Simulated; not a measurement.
**Field-gradient calculation, with input and output: CO$_{2}$**

- system: CO$_{2}$ (R-3c, 24 atoms in the cell)
- method: DFT, PBE, plane-wave PAW, default files, scalar-relativistic, no spin polarisation

The structure derives from a Materials Project entry. Figures and captions count atoms from 1; the log counts them from 0 in places.

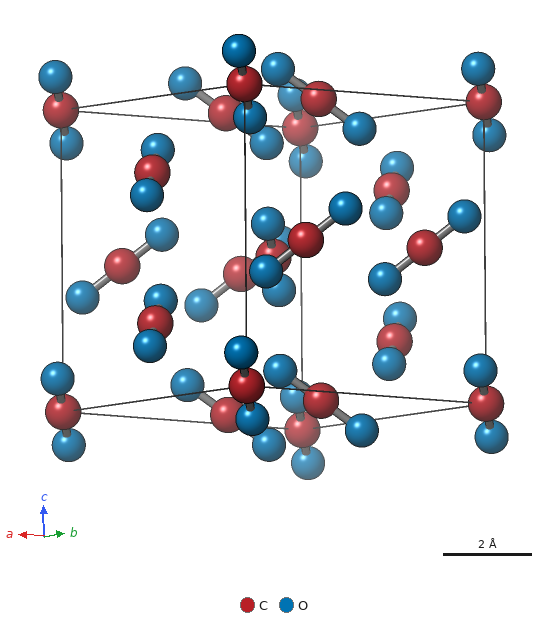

**Figure 1.** The structure as given in the input (ball-and-stick view of the cell of the calculation, seen at an oblique angle). Near neighbours in the crystal (not all of them lie inside the picture): C has 2 O at 1.17 Å; O has 1 C at 1.17 Å.

The input
```yaml
crystal:
  lattice:
    - [4.8917483997, 2.8242522554, 4.0518269967]
    - [-4.8917483997, 2.8242522554, 4.0518269967]
    - [0.0, -5.6485045107, 4.0518269967]
  atoms:
    - { symbol: C, position: [0.0, 0.0, 0.0] }
    - { symbol: C, position: [0.5, 0.5, 0.5] }
    - { symbol: C, position: [0.49788254, 0.75, 0.00211746] }
    - { symbol: C, position: [0.75, 0.00211746, 0.49788254] }
    - { symbol: C, position: [0.00211746, 0.49788254, 0.75] }
    - { symbol: C, position: [0.99788254, 0.50211746, 0.25] }
    - { symbol: C, position: [0.50211746, 0.25, 0.99788254] }
    - { symbol: C, position: [0.25, 0.99788254, 0.50211746] }
    - { symbol: O, position: [0.90400767, 0.90400767, 0.90400767] }
    - { symbol: O, position: [0.40400767, 0.40400767, 0.40400767] }
    - { symbol: O, position: [0.09599233, 0.09599233, 0.09599233] }
    - { symbol: O, position: [0.59599233, 0.59599233, 0.59599233] }
    - { symbol: O, position: [0.59855696, 0.66029429, 0.10287958] }
    - { symbol: O, position: [0.66029429, 0.10287958, 0.59855696] }
    - { symbol: O, position: [0.10287958, 0.59855696, 0.66029429] }
    - { symbol: O, position: [0.09855696, 0.60287958, 0.16029429] }
    - { symbol: O, position: [0.60287958, 0.16029429, 0.09855696] }
    - { symbol: O, position: [0.16029429, 0.09855696, 0.60287958] }
    - { symbol: O, position: [0.40144304, 0.33970571, 0.89712042] }
    - { symbol: O, position: [0.33970571, 0.89712042, 0.40144304] }
    - { symbol: O, position: [0.89712042, 0.40144304, 0.33970571] }
    - { symbol: O, position: [0.90144304, 0.39712042, 0.83970571] }
    - { symbol: O, position: [0.39712042, 0.83970571, 0.90144304] }
    - { symbol: O, position: [0.83970571, 0.90144304, 0.39712042] }
kpoints:
  mp_grid: { grid: [4, 4, 4] }
scf:
  occupations: { method: fermi_dirac, width: 0.01 }
hamiltonian:
  xc: pbe
  pseudopotentials: { kind: paw }
output:
  forces: true
  stress: true
  populations: true
  efg: { quadrupole_moments_barn: { O: -0.02558 }, contact_densities: true }
```

Command:
```bash
dft run input.yaml --threads 4 --pin off --max-ram 8192MiB --backend cpu --events-out ev --progress --plain --runs-dir out
```

Output
```
Engine: dft, aarch64-unknown-linux-gnu
Pseudopotentials: kind: paw
Pseudopotential: C, paw, valence charge 4, recommended cutoff 420 eV (normal), C.paw
Pseudopotential: O, paw, valence charge 6, recommended cutoff 420 eV (normal), O.paw
Functional definition: PBE
  parameter kappa = 0.804
  parameter beta = 0.06672455060314922
  exchange = pbe_x(kappa = kappa, mu = beta*pi^2/3)
  correlation = pbe_c(beta = beta)
Crystal: 24 atoms, lattice volume = 335.869 Å³
Basis set: ecut = 420 eV, 6583 PW (Γ), exchange–correlation on 96×96×96 points (8 copies of the dense FFT grid, shifted against one another)
Bands: 88, of which v1, the nominal top of the filled ones, is band 64 counted from 1 (63 counted from 0)
Symmetry: 12 space group operations
Space group: R-3c (ITA 167), of the structure as read, at distance tolerance 7.0e-5 Å
k-points: 13 of 64
Non-local potential: C, projectors of the file, l = 0: 2, l = 1: 2, l = 2: 1
Non-local potential: O, projectors of the file, l = 0: 2, l = 1: 2, l = 2: 1
PAW form: soft (Blöchl's): semilocal exchange-correlation on the pseudo side does not see the compensation charge
PAW one-centre angular grid: C, 110 points (default); XC on 64 Gauss nodes
PAW one-centre angular grid: O, 110 points (default); XC on 64 Gauss nodes
Initial density: superposition of atomic densities (neutral atoms: chi_scale 0, normalization atom), corrected by the library's trained network
Initial wavefunctions: pseudopotential atomic-orbital guess
Functional: x = pbe(κ = 0.804, μ = 0.2195149727645171), c = pbe(β = 0.06672455060314922)
SCF iter   1: F=—  HF=-11078.780014 eV  |F-HF|=—  |Δ(HF+E_count)|=         —  Δρ=4.56e-3  dr2=3.15e-2  ethr=1.77e-3  ⟨swp⟩=6.0  Hψ=4715  notcnv=0  defer=51
preconditioner: auto → Resta (q_TF=auto, 2.323 Å⁻¹)  ε∞=3.1  [insulator: Δε(μ)=6.637 eV  Ē_g=15.994 eV  σ=0.010 eV  W_gap=1.00  n_scr=80 (ndim 8)  ℏωp=22.9 eV  f_vac=0.147  D(μ)=0.00/eV (n_scr^D=0)  ε∞_Penn≈3.1]
SCF iter   2: F=—  HF=-11078.790739 eV  |F-HF|=—  |Δ(HF+E_count)|=   1.07e-2  Δρ=1.95e-3  dr2=4.09e-3  ethr=2.46e-5  ⟨swp⟩=2.5  Hψ=2216  notcnv=0  defer=206
SCF iter   3: F=—  HF=-11078.794094 eV  |F-HF|=—  |Δ(HF+E_count)|=   3.35e-3  Δρ=9.50e-4  dr2=1.09e-3  ethr=3.19e-6  ⟨swp⟩=2.4  Hψ=1616  notcnv=0  defer=206
SCF iter   4: F=—  HF=-11078.795553 eV  |F-HF|=—  |Δ(HF+E_count)|=   1.46e-3  Δρ=1.20e-4  dr2=5.13e-5  ethr=8.55e-7  ⟨swp⟩=2.1  Hψ=1634  notcnv=0  defer=206
SCF iter   5: F=—  HF=-11078.796386 eV  |F-HF|=—  |Δ(HF+E_count)|=   8.33e-4  Δρ=5.00e-5  dr2=6.94e-6  ethr=4.01e-8  ⟨swp⟩=2.0  Hψ=1713  notcnv=0  defer=206
SCF iter   6: F=—  HF=-11078.796389 eV  |F-HF|=—  |Δ(HF+E_count)|=   2.75e-6  Δρ=2.38e-5  dr2=1.66e-6  ethr=5.42e-9  ⟨swp⟩=2.0  Hψ=1724  notcnv=0  defer=206
SCF iter   7: F=—  HF=-11078.796389 eV  |F-HF|=—  |Δ(HF+E_count)|=   6.52e-8  Δρ=7.67e-6  dr2=1.48e-7  ethr=1.30e-9  ⟨swp⟩=2.0  Hψ=1702  notcnv=0  defer=206
SCF iter   8: F=-11078.796389 eV  HF=-11078.796389 eV  |F-HF|=6.28e-9  |Δ(HF+E_count)|=   1.63e-7  Δρ=1.14e-6  dr2=3.07e-9  ethr=7.81e-11  ⟨swp⟩=10.7  Hψ=5347  notcnv=0
SCF 1 converged in 8 iterations: F = -11078.796389 eV  dr2 = 3.07e-9
  greatest PAW one-centre occupation: 0.884 electrons in one spin orbital (limit 2), on the O atom at site 23 (counted from 0), in its partial waves of l = 0
SCF converged after 8 iterations
Free energy (F): -11078.796389 eV
Harris-Foulkes:  -11078.796389 eV  (|F-HF|=6.28e-9)
Internal energy: -11078.796389 eV  (E = F + TS)
E sigma→0 (E₀):  -11078.796389 eV
Fermi energy:    1.741468 eV
--- Per-component energies (eV) ---
  E_band       = -1142.166211
  E_kinetic    = 3486.369067
  E_local      = -9299.514957  (includes V_loc(G=0)·N_el)
  E_nonlocal   = 1000.653750
  E_hartree    = 3119.392225
  E_xc         = -1532.949016
  E_vxc        = -1937.482773  (∫ρ·V_xc dr)
  E_paw        = -3327.572630  (= ΣΔE_a)
  E_vpaw       = -631.015252  (= ΣTr[D̂ρ^β])
  E_aug_tail   = 0.039351  (compensation charges beyond the density's cutoff)
  E_ewald      = -4525.214178
  E_smearing   = -0.000000  (= −TS)
  E_closure    = -0.000000  (closes the sum)
  Σ components = -11078.796389   (vs F -11078.796389, Δ=0.00e0)
--- Forces (eV/Å), atoms counted from 1 ---
  atom   1  C      0.00000000     0.00000000    -0.00000000
  atom   2  C      0.00000000    -0.00000000     0.00000000
  atom   3  C     -0.00658106    -0.01139874     0.00000000
  atom   4  C     -0.00658106     0.01139874    -0.00000000
  atom   5  C      0.01316213     0.00000000     0.00000000
  atom   6  C     -0.01316213    -0.00000000     0.00000000
  atom   7  C      0.00658106     0.01139874    -0.00000000
  atom   8  C      0.00658106    -0.01139874     0.00000000
  atom   9  O     -0.00000000    -0.00000000    -0.12933810
  atom  10  O      0.00000000    -0.00000000    -0.12933810
  atom  11  O      0.00000000     0.00000000     0.12933810
  atom  12  O     -0.00000000     0.00000000     0.12933810
  atom  13  O      0.10489581    -0.04653525     0.06756989
  atom  14  O     -0.09274861    -0.06757481     0.06756989
  atom  15  O     -0.01214719     0.11411006     0.06756989
  atom  16  O      0.01214719     0.11411006     0.06756989
  atom  17  O      0.09274861    -0.06757481     0.06756989
  atom  18  O     -0.10489581    -0.04653525     0.06756989
  atom  19  O     -0.10489581     0.04653525    -0.06756989
  atom  20  O      0.09274861     0.06757481    -0.06756989
  atom  21  O      0.01214719    -0.11411006    -0.06756989
  atom  22  O     -0.01214719    -0.11411006    -0.06756989
  atom  23  O     -0.09274861     0.06757481    -0.06756989
  atom  24  O      0.10489581     0.04653525    -0.06756989
  max |Σ_I F_I| component: 2.78e-17 eV/Å
--- Stress (GPa, compression-positive) ---
        2.424332      -0.000000      -0.000000
       -0.000000       2.424332       0.000000
       -0.000000       0.000000       2.446321
  P = ⅓ Tr σ = 2.4317 GPa (24.317 kbar)
--- PAW observables at the nuclei: V_zz in 10²¹ V/m², potentials from the cell's mean, atoms counted from 1 ---
  atom   1  C  V_zz =    -2.907188   η = 0.0000   by run symmetry: allowed
            electrostatic potential = -405.003219 V   contact ρ = 869.143108 e/Å³
  atom   2  C  V_zz =    -2.907188   η = 0.0000   by run symmetry: allowed
            electrostatic potential = -405.003219 V   contact ρ = 869.143108 e/Å³
  atom   3  C  V_zz =    -2.912140   η = 0.0010   by run symmetry: allowed
            electrostatic potential = -404.943699 V   contact ρ = 869.157679 e/Å³
  atom   4  C  V_zz =    -2.912140   η = 0.0010   by run symmetry: allowed
            electrostatic potential = -404.943699 V   contact ρ = 869.157679 e/Å³
  atom   5  C  V_zz =    -2.912140   η = 0.0010   by run symmetry: allowed
            electrostatic potential = -404.943699 V   contact ρ = 869.157679 e/Å³
  atom   6  C  V_zz =    -2.912140   η = 0.0010   by run symmetry: allowed
            electrostatic potential = -404.943699 V   contact ρ = 869.157679 e/Å³
  atom   7  C  V_zz =    -2.912140   η = 0.0010   by run symmetry: allowed
            electrostatic potential = -404.943699 V   contact ρ = 869.157679 e/Å³
  atom   8  C  V_zz =    -2.912140   η = 0.0010   by run symmetry: allowed
            electrostatic potential = -404.943699 V   contact ρ = 869.157679 e/Å³
  atom   9  O  V_zz =    +7.196694   η = 0.0000   by run symmetry: allowed   C_q = -4.4513 MHz
            electrostatic potential = -614.215037 V   contact ρ = 2159.310656 e/Å³
  atom  10  O  V_zz =    +7.196694   η = 0.0000   by run symmetry: allowed   C_q = -4.4513 MHz
            electrostatic potential = -614.215037 V   contact ρ = 2159.310656 e/Å³
  atom  11  O  V_zz =    +7.196694   η = 0.0000   by run symmetry: allowed   C_q = -4.4513 MHz
            electrostatic potential = -614.215037 V   contact ρ = 2159.310656 e/Å³
  atom  12  O  V_zz =    +7.196694   η = 0.0000   by run symmetry: allowed   C_q = -4.4513 MHz
            electrostatic potential = -614.215037 V   contact ρ = 2159.310656 e/Å³
  atom  13  O  V_zz =    +7.133104   η = 0.0187   by run symmetry: allowed   C_q = -4.4120 MHz
            electrostatic potential = -614.146951 V   contact ρ = 2159.368839 e/Å³
  atom  14  O  V_zz =    +7.133104   η = 0.0187   by run symmetry: allowed   C_q = -4.4120 MHz
            electrostatic potential = -614.146951 V   contact ρ = 2159.368839 e/Å³
  atom  15  O  V_zz =    +7.133104   η = 0.0187   by run symmetry: allowed   C_q = -4.4120 MHz
            electrostatic potential = -614.146951 V   contact ρ = 2159.368839 e/Å³
  atom  16  O  V_zz =    +7.133104   η = 0.0187   by run symmetry: allowed   C_q = -4.4120 MHz
            electrostatic potential = -614.146951 V   contact ρ = 2159.368839 e/Å³
  atom  17  O  V_zz =    +7.133104   η = 0.0187   by run symmetry: allowed   C_q = -4.4120 MHz
            electrostatic potential = -614.146951 V   contact ρ = 2159.368839 e/Å³
  atom  18  O  V_zz =    +7.133104   η = 0.0187   by run symmetry: allowed   C_q = -4.4120 MHz
            electrostatic potential = -614.146951 V   contact ρ = 2159.368839 e/Å³
  atom  19  O  V_zz =    +7.133104   η = 0.0187   by run symmetry: allowed   C_q = -4.4120 MHz
            electrostatic potential = -614.146951 V   contact ρ = 2159.368839 e/Å³
  atom  20  O  V_zz =    +7.133104   η = 0.0187   by run symmetry: allowed   C_q = -4.4120 MHz
            electrostatic potential = -614.146951 V   contact ρ = 2159.368839 e/Å³
  atom  21  O  V_zz =    +7.133104   η = 0.0187   by run symmetry: allowed   C_q = -4.4120 MHz
            electrostatic potential = -614.146951 V   contact ρ = 2159.368839 e/Å³
  atom  22  O  V_zz =    +7.133104   η = 0.0187   by run symmetry: allowed   C_q = -4.4120 MHz
            electrostatic potential = -614.146951 V   contact ρ = 2159.368839 e/Å³
  atom  23  O  V_zz =    +7.133104   η = 0.0187   by run symmetry: allowed   C_q = -4.4120 MHz
            electrostatic potential = -614.146951 V   contact ρ = 2159.368839 e/Å³
  atom  24  O  V_zz =    +7.133104   η = 0.0187   by run symmetry: allowed   C_q = -4.4120 MHz
            electrostatic potential = -614.146951 V   contact ρ = 2159.368839 e/Å³
--- Band table (eV; the first three rows and the last of 13) ---
  k-point 0: bands = ["-22.2958", "-22.1540", "-22.1540", "-22.0637", "-22.0637", "-22.0545", "-22.0371", "-22.0000", "-21.1679", "-21.1679", "-21.1548", "-21.1388", "-21.1358", "-21.1358", "-21.0777", "-21.0210", "-7.2489", "-7.1734", "-7.1013", "-7.1013", "-6.9348", "-6.9192", "-6.9192", "-6.8788", "-6.3861", "-6.3861", "-6.3439", "-6.3152", "-6.3152", "-6.0126", "-5.9226", "-5.9226", "-5.8398", "-5.8398", "-5.7986", "-5.6598", "-5.5681", "-5.4290", "-5.4290", "-5.3868", "-5.3278", "-5.3209", "-5.3209", "-5.1777", "-5.1777", "-5.0261", "-5.0261", "-5.0091", "-2.4629", "-2.4629", "-2.3596", "-2.2271", "-2.1551", "-2.1551", "-2.0917", "-2.0917", "-2.0715", "-2.0321", "-2.0321", "-1.8995", "-1.7832", "-1.7832", "-1.6928", "-1.6928", "5.0660", "5.8830", "5.8830", "5.9696", "6.2051", "6.2051", "6.2461", "6.5849", "6.5849", "6.6418", "6.6418", "6.8857", "7.0873", "7.0873", "7.1034", "7.1034", "7.3759", "7.9291", "7.9291", "8.2114", "8.9345", "8.9345", "9.1597", "9.8157"]
  k-point 1: bands = ["-22.2747", "-22.1701", "-22.1424", "-22.0893", "-22.0608", "-22.0480", "-22.0347", "-22.0082", "-21.1670", "-21.1655", "-21.1542", "-21.1395", "-21.1345", "-21.1295", "-21.0737", "-21.0310", "-7.2157", "-7.1530", "-7.1136", "-7.0829", "-6.9560", "-6.9505", "-6.9080", "-6.8903", "-6.3936", "-6.3754", "-6.3285", "-6.3139", "-6.2050", "-6.0186", "-6.0113", "-5.9510", "-5.7738", "-5.7015", "-5.6957", "-5.6632", "-5.6263", "-5.5147", "-5.5089", "-5.3911", "-5.3350", "-5.2895", "-5.2854", "-5.2516", "-5.1646", "-5.1608", "-5.0478", "-5.0300", "-2.4644", "-2.4037", "-2.3390", "-2.2620", "-2.2270", "-2.1723", "-2.1133", "-2.0735", "-2.0367", "-1.9600", "-1.9352", "-1.9319", "-1.8273", "-1.7877", "-1.7153", "-1.6724", "5.3300", "5.9171", "5.9637", "6.0707", "6.2128", "6.2375", "6.3314", "6.5184", "6.5323", "6.6535", "6.7871", "6.8220", "6.9371", "7.0422", "7.0994", "7.1293", "7.2164", "7.3157", "8.1316", "8.2185", "8.8824", "9.0023", "9.2853", "9.5266"]
  k-point 2: bands = ["-22.2217", "-22.2217", "-22.1164", "-22.1164", "-22.0537", "-22.0537", "-22.0249", "-22.0249", "-21.1650", "-21.1650", "-21.1476", "-21.1476", "-21.1275", "-21.1275", "-21.0547", "-21.0547", "-7.1414", "-7.1414", "-7.0948", "-7.0948", "-7.0029", "-7.0029", "-6.8989", "-6.8989", "-6.3559", "-6.3559", "-6.3296", "-6.3296", "-6.0826", "-6.0826", "-5.9185", "-5.9185", "-5.7079", "-5.7079", "-5.6749", "-5.6749", "-5.5849", "-5.5849", "-5.4948", "-5.4948", "-5.4144", "-5.4144", "-5.2666", "-5.2666", "-5.1655", "-5.1655", "-5.0612", "-5.0612", "-2.4355", "-2.4355", "-2.2855", "-2.2855", "-2.1886", "-2.1886", "-2.1269", "-2.1269", "-1.9849", "-1.9849", "-1.8990", "-1.8990", "-1.7827", "-1.7827", "-1.7241", "-1.7241", "5.9841", "5.9841", "6.0637", "6.0637", "6.2536", "6.2536", "6.3874", "6.3874", "6.4909", "6.4909", "6.6327", "6.6327", "6.9655", "6.9655", "6.9754", "6.9754", "7.1970", "7.1970", "8.3954", "8.3954", "8.8898", "8.8898", "9.1706", "9.1706"]
  k-point 12: bands = ["-22.1247", "-22.1247", "-22.1247", "-22.1247", "-22.1208", "-22.1208", "-22.0586", "-22.0586", "-21.1397", "-21.1397", "-21.1355", "-21.1355", "-21.1355", "-21.1355", "-21.0729", "-21.0729", "-7.0715", "-7.0715", "-7.0715", "-7.0715", "-6.9947", "-6.9947", "-6.9863", "-6.9863", "-6.1601", "-6.1601", "-6.1192", "-6.1192", "-6.1192", "-6.1192", "-5.9933", "-5.9933", "-5.6065", "-5.6065", "-5.6065", "-5.6065", "-5.5372", "-5.5372", "-5.5343", "-5.5343", "-5.5343", "-5.5343", "-5.3556", "-5.3556", "-5.3556", "-5.3556", "-5.3332", "-5.3332", "-2.3129", "-2.3129", "-2.3129", "-2.3129", "-2.1843", "-2.1843", "-2.1843", "-2.1843", "-1.9476", "-1.9476", "-1.8625", "-1.8625", "-1.7344", "-1.7344", "-1.7344", "-1.7344", "6.4559", "6.4559", "6.5035", "6.5035", "6.5855", "6.5855", "6.5855", "6.5855", "6.6814", "6.6814", "6.6814", "6.6814", "6.7347", "6.7347", "6.7347", "6.7347", "7.6509", "7.6509", "7.7836", "7.7836", "7.7836", "7.7836", "7.9104", "7.9104"]
--- Löwdin populations: 24 sites ---
  site symbol       q [e]
     0      C      3.2292
     1      C      3.2292
     2      C      3.2295
     3      C      3.2295
     4      C      3.2295
     5      C      3.2295
     6      C      3.2295
     7      C      3.2295
     8      O      6.2747
     9      O      6.2747
    10      O      6.2747
    11      O      6.2747
    12      O      6.2723
    13      O      6.2723
    14      O      6.2723
    15      O      6.2723
    16      O      6.2723
    17      O      6.2723
    18      O      6.2723
    19      O      6.2723
    20      O      6.2723
    21      O      6.2723
    22      O      6.2723
    23      O      6.2723
  spilling = 0.014043 (of n_electrons = 128.000000)
```

File populations.tsv
```
# site	symbol	l	j	q
# orbitals = lowdin
# n_electrons = 128.000000
# spilling = 0.014043
0	C	0_2S	-	0.749716
0	C	1_2P	-	2.479500
1	C	0_2S	-	0.749716
1	C	1_2P	-	2.479500
2	C	0_2S	-	0.749591
2	C	1_2P	-	2.479932
3	C	0_2S	-	0.749591
3	C	1_2P	-	2.479932
4	C	0_2S	-	0.749591
4	C	1_2P	-	2.479932
5	C	0_2S	-	0.749591
5	C	1_2P	-	2.479932
6	C	0_2S	-	0.749591
6	C	1_2P	-	2.479932
7	C	0_2S	-	0.749591
7	C	1_2P	-	2.479932
8	O	0_2S	-	1.645407
8	O	1_2P	-	4.629309
9	O	0_2S	-	1.645407
9	O	1_2P	-	4.629309
10	O	0_2S	-	1.645407
10	O	1_2P	-	4.629309
11	O	0_2S	-	1.645407
11	O	1_2P	-	4.629309
12	O	0_2S	-	1.646080
12	O	1_2P	-	4.626257
13	O	0_2S	-	1.646080
13	O	1_2P	-	4.626257
14	O	0_2S	-	1.646080
14	O	1_2P	-	4.626257
15	O	0_2S	-	1.646080
15	O	1_2P	-	4.626257
16	O	0_2S	-	1.646080
16	O	1_2P	-	4.626257
17	O	0_2S	-	1.646080
17	O	1_2P	-	4.626257
18	O	0_2S	-	1.646080
18	O	1_2P	-	4.626257
19	O	0_2S	-	1.646080
19	O	1_2P	-	4.626257
20	O	0_2S	-	1.646080
20	O	1_2P	-	4.626257
21	O	0_2S	-	1.646080
21	O	1_2P	-	4.626257
22	O	0_2S	-	1.646080
22	O	1_2P	-	4.626257
23	O	0_2S	-	1.646080
23	O	1_2P	-	4.626257
```

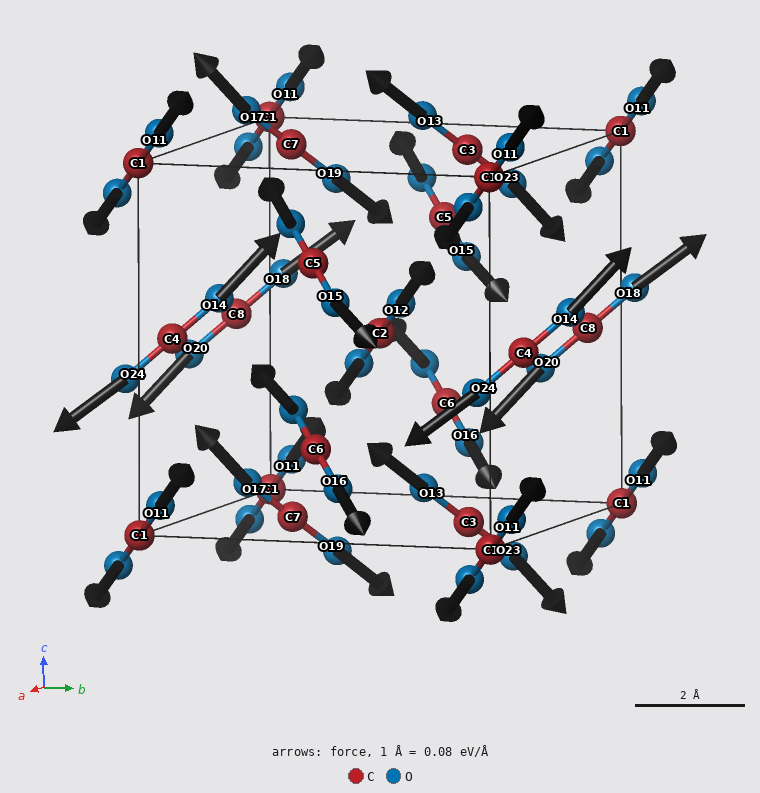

**Figure 2.** Forces on the atoms as black arrows (ball-and-stick view of the cell of the calculation, seen slightly off an axis; atoms are numbered from 1 in the order of the input). The largest act on all 16 O atoms (0.13 eV/Å). The geometry is not a stationary point of this energy.

Summary

| quantity | value |
| --- | --- |
| outcome | converged |
| space group (tolerance 0.01 Å) | R-3c (167) |
| electrons treated | 128 |
| free energy | −11078.7964 eV |
| Fermi energy | 1.741 eV |
| gap on the k-point mesh | 6.66 eV |
| pressure | 2.43 GPa |
| field gradient V_zz (10²¹ V/m²) | C −2.91, C −2.91, C −2.91, C −2.91, C −2.91, C −2.91, C −2.91, C −2.91 (the first 8 of 24 sites) |
| largest force (length of the vector) | 0.133 eV/Å |
| hardware | 4 threads of Arm Neoverse V2, 24 GiB of memory available, shared host |
| wall time | 9.2 s (CPU time 33 s) |
| peak memory | 1 GiB |
